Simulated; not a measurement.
# Geometry relaxation, with input and output: Mg6ClO6 (part 2 of 4)

Mg6ClO6 (slab, 26 atoms in the cell); DFT PBE-D3(BJ), scalar-relativistic, plane waves, PAW, PAW set soft_1, no spin polarisation; cutoff 420 eV, 3×3×1 k-mesh, Gaussian smearing of 0.02 eV. The structure derives from an entry of the Crystallography Open Database. The input holds or restrains some coordinates. It belongs to a series of runs on one base structure; here: end point B relaxed.

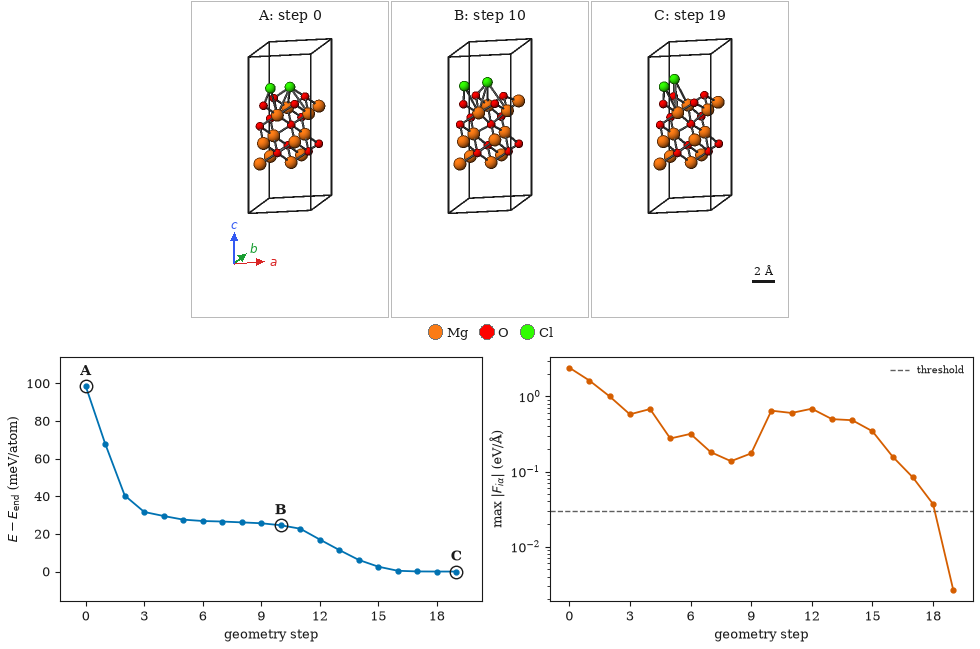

Figure 1. Frames of the restrained relaxation (ball-and-stick view of the cell of the calculation, with the vacuum cut short (origin shifted), seen slightly off an axis) above the curves, on which the letters mark them (the first geometry is step 0 here and step 1 in the log).

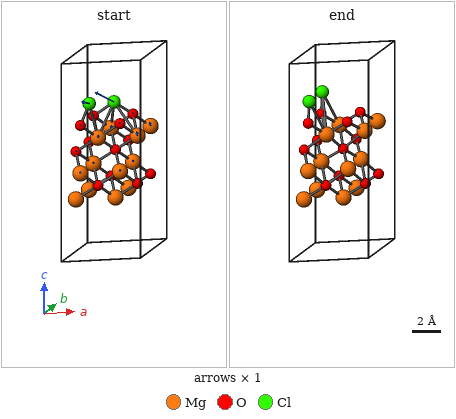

Figure 2. Before (left) and after (right) the restrained relaxation, at one scale (ball-and-stick view of the cell of the calculation, with the vacuum cut short (origin shifted), seen slightly off an axis). The blue arrows give the displacements, at true length. The atom that moves furthest is Cl26 (1.60 Å). By element the largest moves are Cl 1.60 Å, Mg 0.36 Å, O 0.16 Å. The cell stays as it was. Among the contacts that change: O22–Cl26 1.805 → 3.251 Å, Mg19–Cl26 2.997 → 4.139 Å, Mg21–Cl26 2.487 → 3.198 Å, Mg23–Cl25 2.800 → 3.198 Å. Near contacts open: Mg21–Cl26 (2.49 → 3.20 Å), O22–Cl26 (1.80 → 3.25 Å). Among the angles that change: Mg17–O18–Cl26 164.4° → 122.5°, Mg21–O18–Cl26 80.1° → 121.5°, Mg23–O20–Cl25 96.0° → 121.5°. After 19 geometry steps the energy has fallen by 98.5 meV per atom. Largest force component left free by the constraints: 2.4 eV/Å at the start, 0.0026 eV/Å at the end. (Atoms are counted from 1 in the order of the input.)

```
NSCF: frozen V_eff on 5 k-points
the band table was solved once a step of the walk had ended and its energy, with any forces and stress, was formed, with the checks that follow a solve (3950 applications of the Hamiltonian). They found nothing against the state; the energy, forces and stress were not computed again (output.eigenvalues in the input reference)
WARN: The output density's exchange-correlation potential varies sharply where the density is thin. Do not read a vacuum level from v_tot or v_xc, or from such a field of the output density. On a cell that repeats whose density bears no net charge and no dipole along the vacuum's axis use v_es (v_loc + v_h of the components); under efield.dipole_correction with no amplitude use v_es + v_field, which holds any external_charges[].barrier, or the levels of the report's work_function block, which leave it out; under a non-zero efield.amplitude the vacuum is tilted and has no level; on a cell that repeats and bears such a dipole with no correction it is tilted too, and efield.dipole_correction with no amplitude gives each side of its ramp a level where efield: is served; in a cell that repeats whose density bears a net charge (total_charge, or a fill off its count) it is curved and has none; of a slab under crystal.periodic whose density bears no net charge use v_es, which has a level on each side, short of where the two are joined; of another it falls or rises all the way out and has none; of a slab beside external_charges read slab_vacuum_level instead, which it has where they leave it neutral. The grid or the basis barely resolves most such structure, and the values can differ between equally converged runs; as a rule a tighter scf.convergence.dr2_threshold does not remove it. Where the density itself ripples (under the LDA too) a higher basis.ecutwfc lessens it. The files hold the spikes' plane waves up to the density's cutoff. Files: v_tot_of_output_density and the like, and their columns of v_z.tsv (output.write_potential); v_xc_of_output_density and the like, and their columns of v_comp_z.tsv (output.write_potential_components). Measured: with its Gaussian average of σ = 0.25 Å subtracted twice, the exchange-correlation potential is over 0.1 eV at 1919 of the grid points where the equally averaged density (valence and model cores) is under 1e-3 e/Å³, and 0.541 eV at the most among them, at an averaged density of 4.2e-7 e/Å³. The input density's (outcome.potential() and, of a run that writes arrays, v_tot and v_xc) is over 0.1 eV, so measured, at 273 points of its own thin density, 0.428 eV at the most. See output.write_potential in the manual, Limitations
Free energy (F): -32076.128366 eV
Harris-Foulkes:  -32076.128366 eV  (|F-HF|=4.35e-8)
Internal energy: -32076.120778 eV  (E = F + TS)
E sigma→0 (E₀):  -32076.124572 eV
Entropy (-TS):   -0.007588 eV (-0.292 meV/atom)
Fermi energy:    1.891658 eV
--- Per-component energies (eV) ---
  E_band       = -5149.871862
  E_kinetic    = 3224.385997
  E_local      = -155084.800603  (includes V_loc(G=0)·N_el)
  E_nonlocal   = 3030.818699
  E_hartree    = 73239.460287
  E_xc         = -1414.453118
  E_vxc        = -1769.347580  (∫ρ·V_xc dr)
  E_paw        = -6875.533593  (= ΣΔE_a)
  E_vpaw       = -1029.899207  (= ΣTr[D̂ρ^β])
  E_aug_tail   = 0.007885  (compensation charges beyond the density's cutoff)
  E_ewald      = 51809.794503
  E_disp       = -5.800836  (pairwise vdW)
  E_smearing   = -0.007588  (= −TS)
  E_closure    = 0.000000  (closes the sum)
  Σ components = -32076.128366   (vs F -32076.128366, Δ=0.00e0)
--- Forces (eV/Å), atoms counted from 1 ---
  atom   1  Mg    -0.01260256     0.00727222     0.44910385
  atom   2  O      0.02910643    -0.01678681    -0.31351695
[...]
  atom   3  Mg    -0.01261354     0.00727055     0.44902880
  atom   4  O      0.02904179    -0.01695207    -0.31340346
  atom   5  Mg     0.01301462    -0.00750364     0.38982281
  atom   6  O     -0.02933979     0.01682048    -0.52378567
  atom   7  Mg     0.01301939    -0.00753887     0.38980047
  atom   8  O     -0.02922688     0.01680854    -0.52380179
  atom   9  Mg     0.00076551    -0.00029347    -0.00117371
  atom  10  O     -0.00091475     0.00014055    -0.00263920
  atom  11  Mg     0.00033456    -0.00040393    -0.00160944
  atom  12  O     -0.00040676     0.00052856    -0.00224930
  atom  13  Mg    -0.00057304     0.00058612    -0.00055211
  atom  14  O      0.00021608    -0.00037234    -0.00007331
  atom  15  Mg    -0.00052204    -0.00000529    -0.00066802
  atom  16  O      0.00022138     0.00009090    -0.00078565
  atom  17  Mg     0.00021830     0.00046564     0.00095338
  atom  18  O     -0.00039404     0.00005030    -0.00108232
  atom  19  Mg    -0.00038732    -0.00009405     0.00124439
  atom  20  O     -0.00036292     0.00029789    -0.00091459
  atom  21  Mg     0.00062149    -0.00039046     0.00124210
  atom  22  O      0.00073760    -0.00092817     0.00181871
  atom  23  Mg     0.00071904    -0.00001182     0.00138433
  atom  24  O      0.00048871     0.00016539     0.00138986
  atom  25  Cl    -0.00054322     0.00029380     0.00020380
  atom  26  Cl    -0.00060533     0.00048940     0.00026489
  max |Σ_I F_I| component: 1.27e-5 eV/Å
--- Band table (eV; the first three rows and the last of 5) ---
  k-point 0: bands = ["-73.8730", "-73.8679", "-73.8560", "-73.8530", "-72.3658", "-72.3613", "-72.2816", "-72.2775", "-71.3818", "-71.3775", "-70.8429", "-70.8385", "-40.6853", "-40.6809", "-40.6767", "-40.6229", "-40.6221", "-40.6163", "-40.6059", "-40.6011", "-40.5986", "-40.5965", "-40.5852", "-40.5809", "-39.1714", "-39.1574", "-39.1448", "-39.1230", "-39.1135", "-39.1047", "-39.0689", "-39.0414", "-39.0370", "-39.0363", "-39.0281", "-39.0211", "-38.2313", "-38.1686", "-38.1663", "-38.1539", "-38.0833", "-38.0766", "-37.6552", "-37.6513", "-37.6077", "-37.5885", "-37.5789", "-37.5455", "-19.4605", "-19.0377", "-17.7682", "-16.7812", "-16.7437", "-16.7055", "-16.4817", "-15.6809", "-15.6037", "-15.5401", "-13.6768", "-13.2848", "-12.7356", "-12.0215", "-5.6982", "-5.1706", "-5.0584", "-4.9773", "-4.9476", "-4.9153", "-4.8176", "-4.0292", "-4.0091", "-3.8237", "-3.7692", "-3.3363", "-2.6322", "-2.6230", "-2.6178", "-2.3366", "-2.0063", "-1.7884", "-1.7778", "-1.7642", "-1.7460", "-1.6248", "-1.5540", "-1.0359", "-1.0345", "-0.8160", "-0.6509", "-0.6368", "-0.6165", "0.0094", "0.0695", "0.1097", "0.1275", "0.1430", "0.8841", "1.2445", "1.4343", "1.4833", "1.5274", "1.9052", "2.0316", "3.7628", "3.7643", "3.7729", "3.9345", "4.9383", "5.0882", "5.0947", "5.1099", "5.1829", "6.4824", "7.3470", "7.7000", "8.6689", "8.8244", "8.8783", "8.9337", "9.4503", "9.6257", "9.7090", "9.9857", "10.3006", "10.5063", "10.5849", "10.7381", "10.7505", "10.9975"]
  k-point 1: bands = ["-73.8715", "-73.8690", "-73.8554", "-73.8539", "-72.3647", "-72.3624", "-72.2806", "-72.2786", "-71.3807", "-71.3785", "-70.8418", "-70.8396", "-40.6721", "-40.6710", "-40.6614", "-40.6346", "-40.6287", "-40.6176", "-40.6143", "-40.6052", "-40.6028", "-40.5983", "-40.5845", "-40.5824", "-39.1546", "-39.1490", "-39.1402", "-39.1212", "-39.1190", "-39.1158", "-39.0615", "-39.0437", "-39.0431", "-39.0356", "-39.0339", "-39.0304", "-38.2154", "-38.1841", "-38.1625", "-38.1563", "-38.0812", "-38.0778", "-37.6553", "-37.6534", "-37.5930", "-37.5864", "-37.5809", "-37.5613", "-19.3576", "-19.1463", "-17.5352", "-17.0291", "-16.7524", "-16.7486", "-16.2887", "-15.8710", "-15.6052", "-15.5931", "-13.5881", "-13.3939", "-12.5797", "-12.2249", "-5.5673", "-5.3385", "-4.5517", "-4.5484", "-4.4860", "-4.2604", "-4.1876", "-3.8162", "-3.7307", "-3.6612", "-3.5688", "-3.3180", "-2.8200", "-2.7340", "-2.7207", "-2.6337", "-2.6153", "-2.3867", "-2.3844", "-1.7124", "-1.6056", "-1.5927", "-1.4983", "-1.4261", "-1.3038", "-1.2606", "-1.2281", "-1.0152", "-0.4670", "-0.3581", "-0.1098", "0.2530", "0.3587", "0.5585", "0.6840", "0.9843", "1.1721", "1.2922", "1.4049", "1.5348", "1.5689", "1.8995", "3.3239", "3.3240", "4.2697", "4.7528", "5.9939", "6.5314", "6.5319", "7.2142", "7.2700", "8.0102", "8.4683", "8.4858", "9.1039", "9.2172", "9.2235", "9.5162", "9.6074", "9.8411", "9.8458", "10.1148", "10.2508", "10.5077", "10.5659", "10.6494", "10.8518"]
  k-point 2: bands = ["-73.8722", "-73.8679", "-73.8568", "-73.8530", "-72.3657", "-72.3613", "-72.2818", "-72.2775", "-71.3818", "-71.3775", "-70.8429", "-70.8385", "-40.6769", "-40.6648", "-40.6620", "-40.6341", "-40.6247", "-40.6207", "-40.6200", "-40.6036", "-40.6015", "-40.5965", "-40.5870", "-40.5809", "-39.1661", "-39.1444", "-39.1353", "-39.1223", "-39.1135", "-39.1039", "-39.0784", "-39.0502", "-39.0467", "-39.0372", "-39.0281", "-39.0219", "-38.2302", "-38.1685", "-38.1644", "-38.1533", "-38.0821", "-38.0759", "-37.6583", "-37.6525", "-37.6091", "-37.5888", "-37.5789", "-37.5456", "-19.4506", "-19.0398", "-17.5359", "-17.0231", "-16.7914", "-16.7149", "-16.2942", "-15.8395", "-15.6821", "-15.5454", "-13.6986", "-13.2881", "-12.7419", "-12.0233", "-5.6638", "-5.1440", "-4.9035", "-4.5622", "-4.5164", "-4.4928", "-4.2151", "-3.8410", "-3.7344", "-3.6023", "-3.5788", "-3.1025", "-2.7285", "-2.7188", "-2.7066", "-2.6057", "-2.4025", "-2.3792", "-1.9967", "-1.7432", "-1.6966", "-1.5967", "-1.5856", "-1.5422", "-1.2886", "-1.2491", "-1.2290", "-1.0700", "-0.7655", "-0.4874", "-0.0655", "-0.0115", "0.1015", "0.5465", "0.8390", "0.9352", "1.1499", "1.4431", "1.6115", "1.8983", "1.9222", "1.9915", "3.3228", "3.3251", "4.0948", "4.9940", "5.9917", "6.5311", "6.5328", "7.2006", "7.2853", "7.9628", "8.4534", "8.5230", "9.0884", "9.2073", "9.2325", "9.4664", "9.6882", "9.7666", "9.9080", "10.0712", "10.3225", "10.4105", "10.6489", "10.6794", "10.7278"]
  k-point 4: bands = ["-73.8709", "-73.8692", "-73.8560", "-73.8537", "-72.3646", "-72.3625", "-72.2808", "-72.2786", "-71.3807", "-71.3785", "-70.8418", "-70.8396", "-40.6621", "-40.6562", "-40.6515", "-40.6460", "-40.6425", "-40.6195", "-40.6157", "-40.6115", "-40.6013", "-40.5988", "-40.5859", "-40.5819", "-39.1496", "-39.1392", "-39.1384", "-39.1226", "-39.1194", "-39.1159", "-39.0672", "-39.0505", "-39.0449", "-39.0359", "-39.0345", "-39.0302", "-38.2146", "-38.1843", "-38.1612", "-38.1563", "-38.0804", "-38.0776", "-37.6573", "-37.6535", "-37.5940", "-37.5866", "-37.5809", "-37.5610", "-19.3495", "-19.1505", "-17.1924", "-17.1622", "-17.1277", "-16.6162", "-16.0393", "-15.9750", "-15.8916", "-15.4787", "-13.6060", "-13.3883", "-12.5830", "-12.2256", "-5.5506", "-5.3243", "-4.1795", "-4.0001", "-3.9597", "-3.9416", "-3.9154", "-3.8384", "-3.6625", "-3.6316", "-3.6281", "-3.4026", "-3.3996", "-3.1899", "-2.8518", "-2.5034", "-2.4261", "-2.2918", "-2.2519", "-2.1161", "-1.7501", "-1.7244", "-1.7083", "-1.5695", "-1.5541", "-1.4564", "-1.4497", "-0.7224", "-0.6769", "-0.5785", "-0.3329", "0.2654", "0.3019", "0.6067", "0.8252", "1.0984", "1.2179", "1.3545", "1.4482", "1.4602", "1.4755", "1.5724", "1.6004", "4.3548", "4.7430", "4.9283", "6.4737", "7.1635", "7.1991", "7.2061", "7.2122", "8.4869", "8.5574", "8.6011", "8.8309", "8.9039", "8.9975", "9.2689", "9.3388", "9.4912", "10.3849", "10.4357", "10.5283", "10.7322", "10.7976", "10.8861", "11.0004"]
--- Relaxed structure (20 steps of the walk, 20 accepted, 0 SCFs on fresh bases) ---
  F+E_penalty+E_count = -32076.12836578 eV   max|allowed force component| = 2.639e-3 eV/Å
  atoms:
    - { symbol: Mg, position: [0.0, 0.0, 0.05287226] }
    - { symbol: O, position: [0.33333342, 0.83333329, 0.11540439] }
    - { symbol: Mg, position: [5.000000002919336e-8, 0.49999997, 0.05287226] }
    - { symbol: O, position: [0.33333337, 0.33333332, 0.11540439] }
    - { symbol: Mg, position: [0.5, 0.0, 0.05287226] }
    - { symbol: O, position: [0.83333342, 0.83333329, 0.11540439] }
    - { symbol: Mg, position: [0.5000000500000001, 0.49999997, 0.05287226] }
    - { symbol: O, position: [0.8333333600000001, 0.33333332, 0.11540439] }
    - { symbol: Mg, position: [0.6649835305339191, 0.6675042717960117, 0.18701152147121194] }
    - { symbol: O, position: [0.9960204929434562, 0.5019859020818389, 0.24414012452445438] }
    - { symbol: Mg, position: [0.6649889714889391, 0.167499720330491, 0.18701419569011402] }
    - { symbol: O, position: [0.9960206191220402, 0.001977382944628314, 0.24413903442602436] }
    - { symbol: Mg, position: [0.16865404339076362, 0.6656638720143867, 0.18793533310480814] }
    - { symbol: O, position: [0.5045006710393819, 0.4977456209857064, 0.24711915661815853] }
    - { symbol: Mg, position: [0.16864655522201338, 0.16567425048262918, 0.1879371432913914] }
    - { symbol: O, position: [0.5045007574535958, -0.002259381121208378, 0.24712437034261736] }
    - { symbol: Mg, position: [0.318975231481862, 0.34048495167553766, 0.3218394717790247] }
    - { symbol: O, position: [0.6639673726251043, 0.16799417389754837, 0.3740089561081547] }
    - { symbol: Mg, position: [0.31896714572510176, 0.8405080884565659, 0.3218381281827499] }
    - { symbol: O, position: [0.6639573822009635, 0.6680086811543708, 0.3740087330020875] }
    - { symbol: Mg, position: [0.8421017852544077, 0.3289354852053687, 0.3156999168893769] }
    - { symbol: O, position: [0.15531714626785642, 0.17233052585399886, 0.37203786077121126] }
    - { symbol: Mg, position: [0.842131428111188, 0.8289120670156327, 0.3157025181407607] }
    - { symbol: O, position: [0.1553568197908718, 0.6722986602564267, 0.3720398247635236] }
    - { symbol: Cl, position: [0.6796289076003392, 0.6601636036631772, 0.460136574808446] }
    - { symbol: Cl, position: [0.6796701324884571, 1.1601412159077416, 0.46013623290035377] }
```

Trajectory as extended XYZ (Å, eV, eV/Å), 19 of the 20 frames kept, from step=1 to step=20:
```
26
Lattice="5.7940 0.0000 0.0000 2.8970 5.0178 0.0000 0.0000 0.0000 18.9135" Properties=species:S:1:pos:R:3:forces:R:3 step=1 energy=-32073.56656
Mg    0.0000    0.0000    1.0000   -0.0015   0.0079  -1.0271
O     4.3455    4.1815    2.1827    0.0286   0.0046  -0.1338
Mg    1.4485    2.5089    1.0000   -0.0053  -0.0031  -1.0272
O     2.8970    1.6726    2.1827    0.0132  -0.0200  -0.1315
Mg    2.8970    0.0000    1.0000    0.0015   0.0009  -1.0444
O     7.2425    4.1815    2.1827   -0.0281   0.0148  -0.1431
Mg    4.3455    2.5089    1.0000    0.0058  -0.0049  -1.0317
O     5.7940    1.6726    2.1827   -0.0103   0.0041  -0.2416
Mg    5.7940    3.3452    3.3654    0.0321  -0.1140   0.7144
O     7.2425    2.5089    4.5481   -0.3047  -0.2432  -0.9539
Mg    4.3455    0.8363    3.3654    0.1186   0.0240   0.7234
O     5.7940    0.0000    4.5481    0.0031   0.3769  -0.9493
Mg    2.8970    3.3452    3.3654   -0.0310   0.0273   0.9335
O     4.3455    2.5089    4.5481    0.4227  -0.1404  -0.7202
Mg    1.4485    0.8363    3.3654   -0.1164   0.0628   0.7415
O     2.8970    0.0000    4.5481   -0.0044   0.1257  -0.3302
Mg    2.8970    1.6726    5.7308   -0.0576   1.5553   2.0336
O     4.3455    0.8363    6.9135    1.0890  -0.0188   0.1395
Mg    4.3455    4.1815    5.7308   -0.8764  -0.7175   2.1657
O     5.7940    3.3452    6.9135    0.6969   0.4471   0.0077
Mg    5.7940    1.6726    5.7308    0.1164   0.6876   0.4420
O     1.4485    0.8363    6.9135   -0.7125  -0.5238   0.5780
Mg    7.2425    4.1815    5.7308    0.9455  -0.8584   1.5845
O     2.8970    3.3452    6.9135    0.3565  -0.2901  -2.4168
Cl    6.5183    3.7633    8.4035   -1.4725  -0.9775   0.4701
Cl    8.6910    5.5753    7.9535   -0.2095   0.5726  -0.3831
```

The PBE-D3(BJ) relaxation behind this (26 atoms in its input) took 5.9 min on 4 threads of Arm Neoverse V1, with a peak memory of 1.9 GiB. The command was `dft run input.yaml --threads 4 --pin off --max-ram 10240MiB --backend cpu --events-out ev --progress --plain --runs-dir out`. The host was shared with other jobs. The program was a development build.
